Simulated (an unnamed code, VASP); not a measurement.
## Cross-check of BaMn2P2 between VASP and the unnamed code

Wanted: the spread between two codes on one cell, functional and k mesh. The cell is taken from a series of runs on this material, whose earlier steps may have relaxed or scaled it; both programs get it as it stands.

Main program and level: unnamed code; plane waves, with VASP 6.6.1 beside it; single point at PBE and single point at LDA.

### 1. Starting point

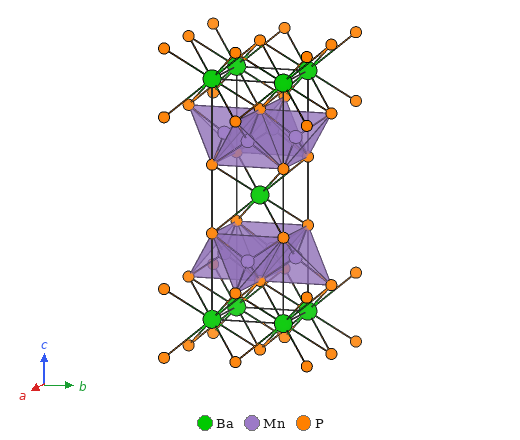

The starting structure, seen slightly off an axis (barium green, manganese light purple, phosphorus orange). This picture shows the conventional cell, with its axes. Some periodic images of atoms are drawn too.

As a file:

```cif
data_structure
_symmetry_space_group_name_H-M 'I4/mmm'
_symmetry_Int_Tables_number 139
_cell_length_a 4.0370
_cell_length_b 4.0370
_cell_length_c 13.0610
_cell_angle_alpha 90.000
_cell_angle_beta 90.000
_cell_angle_gamma 90.000
_cell_volume 212.86
loop_
_atom_site_label
_atom_site_type_symbol
_atom_site_symmetry_multiplicity
_atom_site_Wyckoff_symbol
_atom_site_fract_x
_atom_site_fract_y
_atom_site_fract_z
_atom_site_occupancy
Ba1 Ba 2 a 0.00000 0.00000 0.00000 1
Mn1 Mn 4 d 0.50000 0.00000 0.25000 1
P1 P 4 e 0.50000 0.50000 0.14300 1
```

### 2. The unnamed code: single point, PBE

The unnamed code runs on its default PAW (the set named soft_2) files.

With cell and atoms fixed, the geometry can't cause a difference; cores, projectors, grids and the points listed under the comparison can.

File input.yaml:

```yaml
crystal:
  lattice:
    - [-2.0185, 2.0185, 6.5305]
    - [2.0185, -2.0185, 6.5305]
    - [2.0185, 2.0185, -6.5305]
  atoms:
    - { symbol: Ba, position: [0.0, 0.0, 0.0] }
    - { symbol: Mn, position: [0.25, 0.75, 0.5], spin: 4.8 }
    - { symbol: Mn, position: [0.75, 0.25, 0.5], spin: -4.8 }
    - { symbol: P, position: [0.643, 0.643, 0.0] }
    - { symbol: P, position: [0.357, 0.357, 0.0] }
hamiltonian:
  xc: pbe
  pseudopotentials: { kind: paw }
magnetization:
  spin_polarized: true
kpoints:
  mp_grid: { grid: [10, 10, 10] }
scf:
  occupations: { method: gaussian, width: 0.05 }
  n_extra_bands: 11
output:
  forces: true
  stress: true
  eigenvalues: true
  write_density: true
  write_potential: true
  elf: true
  volumetric_format: npy
```

On the command line:

```console
$ dft run input.yaml --threads 2 --pin off --max-ram 4608MiB --backend cpu --events-out ev --progress --plain --runs-dir out
```

Numbers of over 12 decimals in the logs are rounded to 6 here.

The program printed:

```text
basis.fft_grid_basis auto: the FFT boxes are laid along the combinations [[1, -1, 0], [0, 1, 0], [1, 0, 1]] of the cell's own vectors, 5.709, 7.127 and 4.037 Å long. The dense box has 40×48×27 points. Along the cell's own vectors, as sized, it would have 48×48×48, 2.13 times as many. Of the 8 symmetry operations that the crystal satisfies within crystal.symmetry.tolerance (time reversal apart; of a slab, those that k [...]
scf.n_extra_bands = 11 over 25 filled bands (N_el = 50.0): the run solves 36 bands
Engine: dft, aarch64-unknown-linux-gnu
Pseudopotentials: kind: paw
Pseudopotential: Ba, paw, valence charge 10, recommended cutoff 420 eV (normal), Ba.paw
Pseudopotential: Mn, paw, valence charge 15, recommended cutoff 420 eV (normal), Mn.paw
Pseudopotential: P, paw, valence charge 5, recommended cutoff 420 eV (normal), P.paw
Functional definition: PBE
  parameter kappa = 0.804
  parameter beta = 0.066725
  exchange = pbe_x(kappa = kappa, mu = beta*pi^2/3)
  correlation = pbe_c(beta = beta)
Crystal: 5 atoms, lattice volume = 106.430 Å³
Basis set: ecut = 420 eV, 2073 PW (Γ), FFT grids on a1−a2, a2, a1+a3, exchange–correlation on 80×96×54 points (8 copies of the dense FFT grid, shifted against one another)
Bands: 36, of which v1, the nominal top of the filled ones, is band 25 counted from 1 (24 counted from 0)
Symmetry: 8 space group operations
Space group: I-4m2 (ITA 119), of the structure as read, at distance tolerance 4.7e-5 Å
Magnetic group: BNS 139.538 (UNI 1198), of the structure as read, at distance tolerance 4.7e-5 Å
k-points: 102 of 1000 (time reversal used)
Non-local potential: Ba, projectors of the file, l = 0: 3, l = 1: 2, l = 2: 2, l = 3: 2
Non-local potential: Mn, projectors of the file, l = 0: 3, l = 1: 2, l = 2: 3, l = 3: 1
Non-local potential: P, projectors of the file, l = 0: 2, l = 1: 2, l = 2: 2
PAW form: soft (Blöchl's): semilocal exchange-correlation on the pseudo side does not see the compensation charge
PAW one-centre angular grid: Ba, 194 points (default); XC on 64 Gauss nodes
PAW one-centre angular grid: Mn, 590 points (default); XC on 64 Gauss nodes
PAW one-centre angular grid: P, 110 points (default); XC on 64 Gauss nodes
Initial density: superposition of atomic densities (chi_scale 0.1, normalization cell, long waves kept (reshape's long-wave potential 0.04 eV rms))
Starting moments: Σ|m| = 9.6 μB on 2 of 5 sites
Starting magnetic order: antiferromagnet; an inversion exchanges its spin sublattices: spin-degenerate at every k-point
Initial wavefunctions: pseudopotential atomic-orbital guess
Functional: x = pbe(κ = 0.804, μ = 0.219515), c = pbe(β = 0.066725)
SCF iter   1: F=—  HF=-15263.068545 eV  |F-HF|=—  |Δ(HF+E_count)|=         —  Δρ=5.21e-2 (↑5.21e-2 ↓5.21e-2)  dr2=3.67e0  dr2_m=2.29e0  M=0.000 μB ∫|m|=7.664 μB  β_m=0.30  ethr=3.10e-3  ⟨swp⟩=9.9  Hψ=42139  notcnv=0  defer=103
Mixer restart at iter 1: flushing history
preconditioner: auto → Kerker (q_TF=auto, 2.406 Å⁻¹)  [metal: Δε(μ)=0.002 eV  Ē_g=8.451 eV  σ=0.050 eV  W_gap=0.02  n_scr=32 (ndim 8)  ℏωp=20.4 eV  f_vac=0.000  D(μ)=2.06/eV (n_scr^D=10)]
spin=Collinear: Kerker preconditioning applied to the charge; magnetization (m = ρ↑ − ρ↓) channel mixes plain (no charge-response kernel on spin).
SCF iter   2: F=—  HF=-15262.057338 eV  |F-HF|=—  |Δ(HF+E_count)|=    1.01e0  Δρ=2.84e-2 (↑2.84e-2 ↓2.84e-2)  dr2=1.12e0  dr2_m=7.01e-1  M=0.000 μB ∫|m|=7.863 μB  β_m=0.45  ethr=3.10e-3  ⟨swp⟩=3.1  Hψ=11536  notcnv=0  defer=1019
preconditioner: auto → Resta (q_TF=auto, 2.406 Å⁻¹)  ε∞=6.8  [insulator: Δε(μ)=0.059 eV  Ē_g=8.435 eV  σ=0.050 eV  W_gap=0.57  n_scr=32 (ndim 8)  ℏωp=20.4 eV  f_vac=0.000  D(μ)=0.56/eV (n_scr^D=2)  ε∞_Penn≈6.8]
spin=Collinear: Resta preconditioning applied to the charge; magnetization (m = ρ↑ − ρ↓) channel mixes plain (no charge-response kernel on spin).
SCF iter   3: F=—  HF=-15262.201219 eV  |F-HF|=—  |Δ(HF+E_count)|=   1.44e-1  Δρ=1.59e-2 (↑1.59e-2 ↓1.59e-2)  dr2=1.27e-1  dr2_m=2.27e-1  M=-0.000 μB ∫|m|=7.719 μB  β_m=0.59  ethr=2.25e-3  ⟨swp⟩=3.2  Hψ=11345  notcnv=0  defer=1020
SCF iter   4: F=—  HF=-15262.457821 eV  |F-HF|=—  |Δ(HF+E_count)|=   2.57e-1  Δρ=5.14e-3 (↑5.12e-3 ↓5.14e-3)  dr2=4.71e-2  dr2_m=2.15e-2  M=0.000 μB ∫|m|=7.539 μB  β_m=0.80  ethr=2.55e-4  ⟨swp⟩=3.0  Hψ=14402  notcnv=0  defer=1020
SCF iter   5: F=—  HF=-15262.446400 eV  |F-HF|=—  |Δ(HF+E_count)|=   1.14e-2  Δρ=2.68e-3 (↑2.68e-3 ↓2.66e-3)  dr2=2.66e-2  dr2_m=5.11e-4  M=-0.000 μB ∫|m|=7.514 μB  β_m=0.78  ethr=9.41e-5  ⟨swp⟩=2.9  Hψ=13615  notcnv=0  defer=1034
SCF iter   6: F=—  HF=-15262.452229 eV  |F-HF|=—  |Δ(HF+E_count)|=   5.83e-3  Δρ=6.32e-4 (↑5.93e-4 ↓6.32e-4)  dr2=1.42e-3  dr2_m=7.10e-6  M=0.000 μB ∫|m|=7.536 μB  β_m=0.89  ethr=5.31e-5  ⟨swp⟩=2.1  Hψ=10650  notcnv=0  defer=1034
SCF iter   7: F=—  HF=-15262.452782 eV  |F-HF|=—  |Δ(HF+E_count)|=   5.53e-4  Δρ=3.89e-4 (↑3.89e-4 ↓2.64e-4)  dr2=4.33e-4  dr2_m=6.13e-6  M=-0.000 μB ∫|m|=7.541 μB  β_m=0.75  ethr=2.85e-6  ⟨swp⟩=2.1  Hψ=10447  notcnv=0  defer=1034
SCF iter   8: F=—  HF=-15262.452760 eV  |F-HF|=—  |Δ(HF+E_count)|=   2.19e-5  Δρ=1.38e-4 (↑1.05e-4 ↓1.38e-4)  dr2=6.09e-5  dr2_m=8.32e-7  M=0.000 μB ∫|m|=7.541 μB  β_m=0.67  ethr=8.66e-7  ⟨swp⟩=2.2  Hψ=11676  notcnv=0  defer=1034
SCF iter   9: F=—  HF=-15262.452763 eV  |F-HF|=—  |Δ(HF+E_count)|=   3.16e-6  Δρ=2.91e-5 (↑2.33e-5 ↓2.91e-5)  dr2=2.03e-6  dr2_m=1.45e-7  M=-0.000 μB ∫|m|=7.542 μB  β_m=0.84  ethr=1.22e-7  ⟨swp⟩=2.2  Hψ=11821  notcnv=0  defer=1034
SCF iter  10: F=—  HF=-15262.452764 eV  |F-HF|=—  |Δ(HF+E_count)|=   1.05e-6  Δρ=1.07e-5 (↑9.92e-6 ↓1.07e-5)  dr2=4.08e-7  dr2_m=2.76e-8  M=-0.000 μB ∫|m|=7.542 μB  β_m=0.92  ethr=4.06e-9  ⟨swp⟩=2.0  Hψ=12021  notcnv=0  defer=1034
SCF iter  11: F=—  HF=-15262.452764 eV  |F-HF|=—  |Δ(HF+E_count)|=   1.60e-8  Δρ=3.06e-6 (↑2.28e-6 ↓3.06e-6)  dr2=3.23e-8  dr2_m=4.49e-10  M=-0.000 μB ∫|m|=7.542 μB  β_m=0.96  ethr=8.16e-10  ⟨swp⟩=2.4  Hψ=10722  notcnv=0  defer=1034
SCF iter  12: F=-15262.452764 eV  HF=-15262.452764 eV  |F-HF|=2.84e-9  |Δ(HF+E_count)|=   1.18e-9  Δρ=8.20e-7 (↑8.10e-7 ↓8.20e-7)  dr2=3.28e-9  dr2_m=7.21e-12  M=0.000 μB ∫|m|=7.542 μB  ethr=6.46e-11  ⟨swp⟩=16.6  Hψ=69692  notcnv=0
SCF 1 converged in 12 iterations: F = -15262.452764 eV  dr2 = 3.28e-9
  greatest PAW one-centre occupation: 1.001 electrons in one spin orbital (limit 2), on the Mn atom at site 2 (counted from 0), in its partial waves of l = 1
SCF converged after 12 iterations
Magnetization: 0.0000 μB (25.0000 up, 25.0000 down)
Absolute magnetization: 7.5422 μB (∫|ρ↑−ρ↓|, with the PAW one-centre terms)
Spin contamination: 3.6376 ħ² per cell (⟨S²⟩ above its minimum at these occupations)
Per-site moments (μB) at R_I (Å): [(1.0770389893582066e-7, 1.407168), (3.297778, 1.012721), (-3.297779, 1.012721), (1.3156733544968247e-6, 1.012721), (1.3156733544574993e-6, 1.012721)]
Free energy (F): -15262.452764 eV
Harris-Foulkes:  -15262.452764 eV  (|F-HF|=2.84e-9)
Internal energy: -15262.452732 eV  (E = F + TS)
E sigma→0 (E₀):  -15262.452748 eV
Entropy (-TS):   -0.000032 eV (-0.006 meV/atom)
Fermi energy:    10.417979 eV
--- Per-component energies (eV) ---
  E_band       = -609.281181
  E_kinetic    = 913.028604
  E_local      = -6459.096582  (includes V_loc(G=0)·N_el)
  E_nonlocal   = 615.785232
  E_hartree    = 2761.889278
  E_xc         = -517.233400
  E_vxc        = -546.532169  (∫ρ·V_xc dr)
  E_paw        = -8970.026614  (= ΣΔE_a)
  E_vpaw       = -656.245865  (= ΣTr[D̂ρ^β])
  E_aug_tail   = -0.000014  (compensation charges beyond the density's cutoff)
  E_ewald      = -3606.799236
  E_smearing   = -0.000032  (= −TS)
  E_closure    = 0.000000  (closes the sum)
  Σ components = -15262.452764   (vs F -15262.452764, Δ=0.00e0)
--- Forces (eV/Å), atoms counted from 1 ---
  atom   1  Ba    -0.00000000     0.00000000    -0.00000000
  atom   2  Mn    -0.00000000     0.00000000     0.00000000
  atom   3  Mn     0.00000000     0.00000000     0.00000000
  atom   4  P      0.00000000     0.00000000     0.74485144
  atom   5  P     -0.00000000     0.00000000    -0.74485144
  max |Σ_I F_I| component: 1.49e-23 eV/Å
--- Stress (GPa, compression-positive) ---
       -3.915903       0.000000      -0.000000
        0.000000      -3.915903       0.000000
       -0.000000       0.000000      -3.487359
  P = ⅓ Tr σ = -3.7731 GPa (-37.731 kbar)
--- Band table (eV; the first three rows and the last of 204) ---
  k-point 0 ↑: bands = [... 21 lower, 8.1661, 10.2247, 10.2247, 10.3697, 10.7610, 10.8507, 11.7651, 12.3573, ... 7 higher]
  k-point 1 ↑: bands = [... 21 lower, 8.2474, 9.8121, 9.9223, 10.3057, 10.8506, 11.1213, 11.7489, 12.3494, ... 7 higher]
  k-point 2 ↑: bands = [... 21 lower, 8.2757, 9.2276, 9.5102, 10.1217, 10.7895, 11.3470, 11.7451, 11.9970, ... 7 higher]
  k-point 101 ↓: bands = [... 21 lower, 8.6156, 9.1344, 10.2829, 10.2829, 10.6463, 10.7032, 11.7683, 12.0582, ... 7 higher]
```

Elapsed: 2.8 min, on 2 threads of Arm Neoverse N1, shared host; peak memory 0.82 GiB.

The run ends at a pressure of -3.77 GPa, with forces up to 0.74 eV/Å.

### 3. VASP: single point, PBE

The same cell, functional, mesh and smearing now go to VASP, with its own data sets and cutoff.

Lines of VASP's logs that name or quote its potential files are left out.

File INCAR:

```
SYSTEM = BaMn2P2
PREC = Accurate
ENCUT = 400
EDIFF = 1E-06
NELM = 100
ISMEAR = 0
SIGMA = 0.05
LREAL = .FALSE.
ALGO = Normal
GGA = PE
NBANDS = 31
ISPIN = 2
MAGMOM = 0 3.3 -3.3 0 0
LASPH = .TRUE.
LMAXMIX = 4
LORBIT = 11
LWAVE = .FALSE.
LCHARG = .FALSE.
KPAR = 2
ISIF = 2
```

File POSCAR:

```
BaMn2P2
1.0
   -2.0185000000      2.0185000000      6.5305000000
    2.0185000000     -2.0185000000      6.5305000000
    2.0185000000      2.0185000000     -6.5305000000
Ba Mn P
1 2 2
Direct
    0.0000000000      0.0000000000      0.0000000000
    0.2500000000      0.7500000000      0.5000000000
    0.7500000000      0.2500000000      0.5000000000
    0.6430000000      0.6430000000      0.0000000000
    0.3570000000      0.3570000000      0.0000000000
```

File KPOINTS:

```
Automatic mesh
0
Gamma
10 10 10
0 0 0
```

The projector-augmented-wave data sets are Ba_sv, Mn_pv and P (PBE family, release 64).

On the command line:

```console
$ mpirun -np 2 vasp_std
```

The program printed:

```text
[banner, memory and clock lines left out]
running    2 mpi-ranks, on    1 nodes
 distrk:  each k-point on    1 cores,    2 groups
 distr:  one band on    1 cores,    1 groups

 POSCAR found type information on POSCAR BaMnP
 POSCAR found :  3 types and       5 ions
 LDA part: xc-table for (Slater+PW92), standard interpolation
 POSCAR, INCAR and KPOINTS ok, starting setup
 FFT: planning ... GRIDC
 FFT: planning ... GRID_SOFT
 FFT: planning ... GRID
 WAVECAR not read
 entering main loop
       N       E                     dE             d eps       ncg     rms          rms(c)
DAV:   1     0.388844264737E+03    0.38884E+03   -0.21194E+04 13928   0.125E+03
DAV:   2    -0.931310234791E+01   -0.39816E+03   -0.37989E+03 13791   0.364E+02
DAV:   3    -0.380268220981E+02   -0.28714E+02   -0.27657E+02 16392   0.101E+02
DAV:   4    -0.389393447079E+02   -0.91252E+00   -0.90488E+00 16850   0.163E+01
DAV:   5    -0.389685169826E+02   -0.29172E-01   -0.29156E-01 17194   0.270E+00    0.213E+01
DAV:   6    -0.482369251233E+02   -0.92684E+01   -0.12385E+02 16438   0.788E+01    0.469E+01
DAV:   7    -0.336552177707E+02    0.14582E+02   -0.73290E+01 15515   0.638E+01    0.109E+01
DAV:   8    -0.344068371943E+02   -0.75162E+00   -0.46741E+00 14882   0.101E+01    0.615E+00
DAV:   9    -0.344304074453E+02   -0.23570E-01   -0.73384E-01 18005   0.617E+00    0.346E+00
DAV:  10    -0.344574968282E+02   -0.27089E-01   -0.61222E-01 18246   0.597E+00    0.211E+00
DAV:  11    -0.344635197914E+02   -0.60230E-02   -0.74489E-02 14202   0.217E+00    0.104E+00
DAV:  12    -0.344652102928E+02   -0.16905E-02   -0.25719E-02 18351   0.115E+00    0.257E-01
DAV:  13    -0.344654337939E+02   -0.22350E-03   -0.41671E-03 16471   0.422E-01    0.112E-01
DAV:  14    -0.344654786452E+02   -0.44851E-04   -0.15613E-04 15612   0.780E-02    0.935E-02
DAV:  15    -0.344654930796E+02   -0.14434E-04   -0.13388E-04 16584   0.698E-02    0.261E-02
DAV:  16    -0.344654964545E+02   -0.33749E-05   -0.16703E-05 16039   0.270E-02    0.127E-02
DAV:  17    -0.344654966466E+02   -0.19215E-06   -0.18789E-06 11393   0.929E-03
   1 F= -.34465497E+02 E0= -.34465472E+02  d E =-.494771E-04  mag=    -0.0000
```

OUTCAR, selected parts (step 3):

```text
ion  position               nearest neighbor table
   1  0.000  0.000  0.000-   4 3.41   4 3.41   4 3.41   5 3.41   4 3.41   5 3.41   5 3.41   5 3.41
                             2 3.84   3 3.84   3 3.84   2 3.84   3 3.84   2 3.84   2 3.84   3 3.84
   2  0.250  0.750  0.500-   5 2.46   4 2.46   5 2.46   4 2.46   3 2.85   3 2.85   3 2.85   3 2.85
                             1 3.84   1 3.84   1 3.84   1 3.84
   3  0.750  0.250  0.500-   5 2.46   4 2.46   5 2.46   4 2.46   2 2.85   2 2.85   2 2.85   2 2.85
                             1 3.84   1 3.84   1 3.84   1 3.84
   4  0.643  0.643  0.000-   2 2.46   3 2.46   2 2.46   3 2.46   1 3.41   1 3.41   1 3.41   1 3.41

  LATTYP: Found a body centered tetragonal cell.
 ALAT       =     4.0370000000
 C/A-ratio  =     3.2353232598

 Subroutine GETGRP returns: Found 16 space group operations
 (whereof 16 operations were pure point group operations)

The static configuration has the point symmetry D_4h.

 Found    102 irreducible k-points:

   k-points           NKPTS =    102   k-points in BZ     NKDIM =    102   number of bands    NBANDS=     31

   dimension x,y,z NGX =    48 NGY =   48 NGZ =   48
   dimension x,y,z NGXF=    96 NGYF=   96 NGZF=   96

   ENCUT  =  400.0 eV  29.40 Ry    5.42 a.u.  11.62 11.62 11.62*2*pi/ulx,y,z

   NELECT =      46.0000    total number of electrons

 k-points in reciprocal lattice and weights: Automatic mesh
   0.00000000  0.00000000  0.00000000       0.001
   0.10000000 -0.00000000  0.00000000       0.008
   0.20000000 -0.00000000  0.00000000       0.008
   0.30000000 -0.00000000  0.00000000       0.008
   0.40000000 -0.00000000  0.00000000       0.008
   0.50000000 -0.00000000  0.00000000       0.004
   0.10000000  0.10000000  0.00000000       0.008
   0.20000000  0.10000000  0.00000000       0.016
   0.30000000  0.10000000  0.00000000       0.016
[...]
-0.40000000 -0.40000000  0.40000000       0.002
   0.50000000  0.50000000  0.50000000       0.001

 average (electrostatic) potential at core
       1 -34.7351       2 -69.2622       3 -69.2622       4 -82.6475       5 -82.6475

 E-fermi :   5.5922

 spin component 1
 k-point     1 :       0.0000    0.0000    0.0000
  band No.  band energies     occupation
    ...
     19       3.1278      1.00000
     20       3.3403      1.00000
     21       5.4090      1.00000
     22       5.4090      1.00000
     23       5.5519      0.87273
     24       5.9558      0.00000
     25       5.9937      0.00000
     26       6.9395      0.00000
     27       7.6049      0.00000
     28       7.9785      0.00000
    ...

 k-point     2 :       0.1000   -0.0000    0.0000
  band No.  band energies     occupation
    ...
     19       3.2397      1.00000
     20       3.3947      1.00000
     21       5.0538      1.00000
     22       5.3551      1.00000
     23       5.4972      0.99639
     24       5.9855      0.00000
     25       6.2123      0.00000
     26       6.9300      0.00000
     27       7.5320      0.00000
     28       7.9140      0.00000
    ...

 k-point     3 :       0.2000   -0.0000    0.0000
  band No.  band energies     occupation
    ...
     19       3.4365      1.00000
     20       3.4633      1.00000
     21       4.5463      1.00000
     22       5.2007      1.00000
     23       5.2753      1.00000
     24       6.1422      0.00000
     25       6.3626      0.00000
     26       6.9362      0.00000
     27       7.5294      0.00000
     28       7.6447      0.00000
    ...

 k-point     4 :       0.3000   -0.0000    0.0000
  band No.  band energies     occupation
    ...
     19       3.4146      1.00000
     20       3.7200      1.00000
     21       4.1849      1.00000
     22       4.9780      1.00000
     23       5.0211      1.00000
     24       6.2005      0.00000
     25       6.3860      0.00000
     26       6.9534      0.00000
     27       7.4219      0.00000
     28       7.5096      0.00000
    ...

 k-point     5 :       0.4000   -0.0000    0.0000
  band No.  band energies     occupation
    ...
     19       3.3240      1.00000
     20       3.9548      1.00000
     21       3.9680      1.00000
     22       4.7427      1.00000
     23       4.8785      1.00000
     24       6.1118      0.00000
     25       6.4786      0.00000
     26       6.8583      0.00000
     27       7.3399      0.00000
     28       7.4909      0.00000
    ...

 k-point     6 :       0.5000   -0.0000    0.0000
  band No.  band energies     occupation
    ...
     19       3.2452      1.00000
     20       3.8485      1.00000
     21       4.1031      1.00000
     22       4.6111      1.00000
     23       4.8557      1.00000
     24       6.0737      0.00000
     25       6.5063      0.00000
     26       6.7940      0.00000
     27       7.2476      0.00000
     28       7.6007      0.00000
    ...

  Total       -2.5074174     -2.5074174     -2.3087509      0.0000000     -0.0000000      0.0000000
  in kB      -37.7462046    -37.7462046    -34.7555155      0.0000000     -0.0000000      0.0000000
  external PRESSURE =     -36.7493082 kB  Pullay stress =       0.0000000 kB

  energy-cutoff  :      400.00
  volume of cell :      106.43
      direct lattice vectors                 reciprocal lattice vectors
    -2.018500000  2.018500000  6.530500000     0.000000000  0.247708695  0.076563816
     2.018500000 -2.018500000  6.530500000     0.247708695  0.000000000  0.076563816
     2.018500000  2.018500000 -6.530500000     0.247708695  0.247708695  0.000000000

 POSITION                                       TOTAL-FORCE (eV/Angst)
 -----------------------------------------------------------------------------------
      0.00000      0.00000      0.00000        -0.000000     -0.000000     -0.000000
      2.01850     -0.00000      3.26525        -0.000000     -0.000000     -0.000000
     -0.00000      2.01850      3.26525        -0.000000     -0.000000     -0.000000
      0.00000      0.00000      8.39822        -0.000000     -0.000000      0.779784
      0.00000      0.00000      4.66278         0.000000      0.000000     -0.779784
 -----------------------------------------------------------------------------------
    total drift:                                0.000000     -0.000000      0.000000

  FREE ENERGIE OF THE ION-ELECTRON SYSTEM (eV)
  ---------------------------------------------------
  free  energy   TOTEN  =       -34.4654966466 eV

  energy  without entropy=      -34.4654471695  energy(sigma->0) =      -34.46547191

 total charge
# of ion       s       p       d       tot
------------------------------------------
    1        2.008   5.598   0.305   7.911
    2        0.286   6.263   5.007  11.555
    3        0.286   6.263   5.007  11.555
    4        1.025   1.488   0.000   2.513
    5        1.025   1.488   0.000   2.513
--------------------------------------------------
tot          4.629  21.099  10.318  36.047

 magnetization (x)
# of ion       s       p       d       tot
------------------------------------------
    1        0.000   0.000   0.000   0.000
    2        0.040   0.053   3.323   3.416
    3       -0.040  -0.053  -3.323  -3.416
    4        0.000   0.000   0.000   0.000
    5        0.000   0.000   0.000   0.000
--------------------------------------------------
tot          0.000   0.000   0.000   0.000

[... 1 further part left out ...]
```

The run ends at a pressure of -3.67 GPa, with forces up to 0.78 eV/Å.

(Part 1 of 2 ends here.)

[Lines on the potential files, build, host, timing and source positions are cut from VASP's logs without a mark.]

[Logs are printed without paths, hosts, clocks, repeated set-up lines and the standing remarks that a program may print on its own settings, such as how far it seeks lower states.]

[Hosts, paths, dates, database ids (printed as entryN), source tags and the programs' standing remarks are cut or masked in the printed files.]
